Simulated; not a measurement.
## Run report: H2, geometry relaxation

- system: H2
- method: RKS PBE0-D4/def2-TZVP

Figures and captions count atoms from 1; the log counts them from 0 in places.

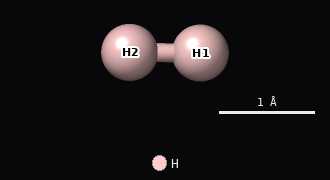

*The input geometry (ball-and-stick view, seen on its broad side; atoms are numbered from 1 in the order of the input).*

Bond lengths as drawn: H–H 0.75 Å.

## The input
```yaml
crystal:
  periodic: [false, false, false]
  atoms:
    - {symbol: H, position_ang: [-0.624042, -3.247425, 1.064459]}
    - {symbol: H, position_ang: [-0.460148, -2.852998, 0.451234]}
basis:
  gaussian: {orbitals: def2-TZVP}
hamiltonian: {xc: pbe0, dispersion: d4}
relax: {f_tol: 0.005, max_steps: 200}
```

Launched with:
```bash
dft run in.yaml --threads 4 --pin off --events-out ev --progress --plain --max-ram 9574MiB
```

## Output
```
Functional definition: PBE0
  name "PBE0"
  cite "Adamo & Barone, J. Chem. Phys. 110, 6158 (1999) doi:10.1063/1.478522"
  cite "Perdew, Burke & Ernzerhof, Phys. Rev. Lett. 77, 3865 (1996) doi:10.1103/PhysRevLett.77.3865"
  parent pbe
  parameter a = 0.25
  parameter kappa = 0.804
  parameter beta = 0.06672455060314922
  exchange = (1 - a)*pbe_x(kappa = kappa, mu = beta*pi^2/3) + a*exact_x
  correlation = pbe_c(beta = beta)
88 factors; their error is unknown
mean field evaluation 1: about -31.7046 eV, gradient 5.0e0 eV
mean field evaluation 2: about -31.7888 eV, gradient 7.3e-1 eV
mean field evaluation 4: about -31.7886 eV, gradient 6.0e-2 eV
mean field evaluation 8: about -31.7886 eV, gradient 1.7e-5 eV
mean field -31.78862652 eV, -1.1682104775 hartree, gradient 1.7e-5 eV, S^2 0.000000; 0 other end points of the search recorded, 0 dependent functions left out
the calculation of the forces begins
reference -31.78864239 eV, -1.1682110607 hartree; 1, 1 occupied and 11, 11 virtual orbitals, 88 factors
relax step   1: F+E_penalty+E_count = -31.79023346 eV  Δ(F+E_penalty+E_count) = +0.000e0 eV  max|allowed force component| = 3.536e-2 eV/Å  Δτ_max = 0.0000 Å  (15 SCF iters, accepted)
these checks for a lower state are left out or cut short: starts, cluster_reference, orbital_swaps, neighbouring_geometries, increment
88 factors; their error is unknown
mean field -31.78865273 eV, -1.1682114409 hartree, gradient 8.4e-5 eV, S^2 0.000000; 0 other end points of the search recorded, 0 dependent functions left out
the calculation of the forces begins
reference -31.78866860 eV, -1.1682120238 hartree; 1, 1 occupied and 11, 11 virtual orbitals, 88 factors
relax step   2: F+E_penalty+E_count = -31.79025928 eV  Δ(F+E_penalty+E_count) = -2.582e-5 eV  max|allowed force component| = 8.593e-4 eV/Å  Δτ_max = 0.0006 Å  (12 SCF iters, accepted)
88 factors; their error is unknown
mean field evaluation 16: about -31.7887 eV, gradient 8.4e-5 eV
mean field -31.78865273 eV, -1.1682114409 hartree, gradient 8.4e-5 eV, S^2 0.000000; 1 other end points of the search recorded, 0 dependent functions left out
the calculation of the forces begins
reference -31.78866860 eV, -1.1682120238 hartree; 1, 1 occupied and 11, 11 virtual orbitals, 88 factors
Total energy: -31.79027515 eV, -1.1682710634 hartree
Atom 0 at    -0.623914    -3.247117     1.063979 Å, force     0.000230     0.000553    -0.000859 eV/Å
Atom 1 at    -0.460276    -2.853306     0.451714 Å, force    -0.000230    -0.000553     0.000859 eV/Å
Dipole moment:     0.000000     0.000000    -0.000000 e Å
```

## Trajectory as extended XYZ (Å, eV, eV/Å), 2 frames, from step=1 to step=2
```
2
Properties=species:S:1:pos:R:3:forces:R:3 step=1 energy=-31.79023
H    -0.6240   -3.2474    1.0645    0.0095   0.0227  -0.0354
H    -0.4601   -2.8530    0.4512   -0.0095  -0.0227   0.0354
2
Properties=species:S:1:pos:R:3:forces:R:3 step=2 energy=-31.79026
H    -0.6239   -3.2471    1.0640    0.0002   0.0006  -0.0009
H    -0.4603   -2.8533    0.4517   -0.0002  -0.0006   0.0009
```

## Results in brief

```csv
quantity,value
outcome,converged
total energy,−31.7903 eV
mean-field energy,−31.7887 eV
dispersion energy,−0.0016 eV
SCF solution under orbital rotations,stable
largest force (length of the vector) at the end,0.001 eV/Å
dipole moment,0.00 D
hardware,"4 threads of Arm Neoverse V1, 23 GiB of memory available, shared host"
peak memory,0.51 GiB
```

The PBE0-D4/def2-TZVP relaxation behind this (2 atoms in its input) needed 0.15 s on 4 threads of Arm Neoverse V1. The machine was shared with other jobs. The program was a development build.
